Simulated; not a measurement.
## CH₃Cl: single-point calculation

The run: single-point calculation of CH₃Cl. Method and program: RKS wB97M-V/def2-TZVPPD.

The geometry is one partner of a complex, in the basis of both. The input adds 4 ghost centres (basis functions without nuclei or electrons, not drawn) at the places of a partner molecule, so the energy is that in the basis of the pair. The geometry comes from this level: PBE0-D4/def2-TZVP.

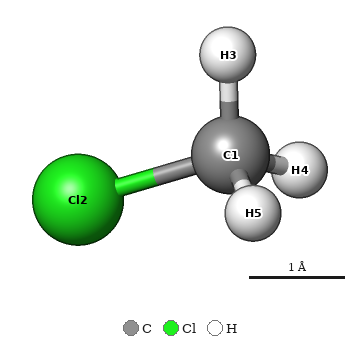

**Figure 1.** The structure (ball-and-stick view, seen at a tilt; atoms are numbered from 1 in the order of the input). Bond lengths as drawn: C–Cl 1.78 Å and C–H 1.09 Å.

The input:
```yaml
crystal:
  periodic: [false, false, false]
  atoms:
    - {symbol: C, position_ang: [-0.230077, 0.025325, 1.704305]}
    - {symbol: Cl, position_ang: [-1.949841, 0.196581, 1.293398]}
    - {symbol: H, position_ang: [0.320439, 0.835180, 1.232136]}
    - {symbol: H, position_ang: [0.120579, -0.933239, 1.330083]}
    - {symbol: H, position_ang: [-0.131443, 0.073803, 2.786015]}
basis:
  gaussian:
    orbitals: "def2-TZVPPD.json"
    ghost_atoms:
      - {symbol: C, position_ang: [-0.063551, -0.002106, -1.815328]}
      - {symbol: C, position_ang: [0.998153, -0.096667, -2.361561]}
      - {symbol: H, position_ang: [-1.002017, 0.081646, -1.313863]}
      - {symbol: H, position_ang: [1.937860, -0.180521, -2.855187]}
hamiltonian: {xc: {name: wB97M-V}}
```

Run on 4 threads of Intel Xeon, 15 GiB of memory available, shared host.

Launch command:
```bash
dft run in.yaml --threads 4 --pin off --events-out ev --progress --plain --max-ram 9574MiB
```

The program's output:
```
Functional definition: wB97M-V
  name "wB97M-V"
  cite "Mardirossian & Head-Gordon, J. Chem. Phys. 144, 214110 (2016) doi:10.1063/1.4952647"
  cite "Becke, J. Chem. Phys. 107, 8554 (1997) doi:10.1063/1.475007"
  cite "Vydrov & Van Voorhis, J. Chem. Phys. 133, 244103 (2010) doi:10.1063/1.3521275"
  # Of w^i u^j: cxij and so on, Table III.
  parameter omega = 0.3/bohr
  parameter cx = 0.15
  parameter cx01 = 1.007
  parameter cx10 = 0.259
  parameter css00 = 0.443
  parameter css04 = -1.437
  parameter css10 = -4.535
  parameter css20 = -3.390
  parameter css43 = 4.278
  parameter cos00 = 1.000
  parameter cos10 = 1.358
  parameter cos20 = 2.924
  parameter cos21 = -8.812
  parameter cos60 = -1.390
  parameter cos61 = 9.142
  parameter b = 6.0
  parameter c = 0.01
  gx(w, u) = 1 - cx + cx01*u + cx10*w
  gss(w, u) = css00 + css04*u^4 + css10*w + css20*w^2 + css43*w^4*u^3
  gos(w, u) = cos00 + cos10*w + (cos20 + cos21*u)*w^2 + (cos60 + cos61*u)*w^6
  exchange = spin_sum(e_x_unif_sr(omega)*gx(b97_w, b97_u_x)) + cx*exact_x_sr(omega) + exact_x_lr(omega)
  correlation = spin_sum(e_c_pw_mod_same_spin*gss(b97_w, b97_u_same))
      + integral(e_c_pw_mod_opposite_spin*gos(b97_w_opposite, b97_u_opposite)) + vv10(b, c)
1094 factors; their error is unknown
323 factors; integrals over basis functions are off by at most 3.6e-5 eV
mean field evaluation 1: about -13607.0720 eV, gradient 2.1e1 eV
mean field evaluation 2: about -13607.6230 eV, gradient 1.4e1 eV
mean field evaluation 4: about -13608.0550 eV, gradient 4.7e-1 eV
mean field evaluation 8: about -13608.0687 eV, gradient 5.4e-2 eV
mean field -13608.06867885 eV, -500.0873000675 hartree, gradient 6.4e-5 eV, S^2 0.000000; 0 other end points of the search recorded, 0 dependent functions left out
reference -13608.06874172 eV, -500.0873023780 hartree; 13, 13 occupied and 234, 234 virtual orbitals, 1094 factors
Total energy: -13608.06874172 eV, -500.0873023780 hartree
```

Summary:

```tsv
quantity	value
outcome	converged
total energy	−13608.0687 eV
SCF solution under orbital rotations	stable
wall time	3.4 s (CPU time 12 s)
peak memory	0.51 GiB
```
